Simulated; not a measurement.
# Phonon dispersion of W

Tungsten (W, space group Im3̄m, No. 229), a = 3.184 Å. The phonons were computed with PBE by linear response on a 4 × 4 × 4 mesh of wavevectors (a plane-wave cutoff of 420 eV and 24 × 24 × 24 k-points), at the computed lattice constants. The density of states beside it is slightly smoothed.

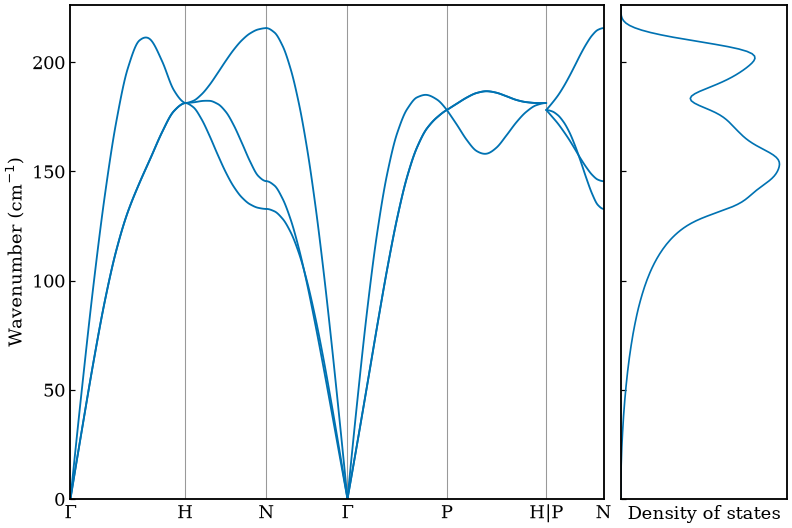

One atom in the primitive cell leaves just the three acoustic branches. On the lines shown the spectrum ends at 216 cm⁻¹, at N. The slopes of the acoustic branches next to Γ give speeds of sound towards H of 3.0 km/s for the two transverse waves and 4.8 km/s for the longitudinal one. Along Γ–H, for example, the two lowest branches coincide: they are the transverse acoustic pair, which reaches 181 cm⁻¹ at H.

Run time: 3.7 min on 4 threads of Arm Neoverse V2, shared host (DFPT phonons, PBE, W, 1 atom, k-mesh 24×24×24, cutoff 420 eV, q-mesh 4×4×4).
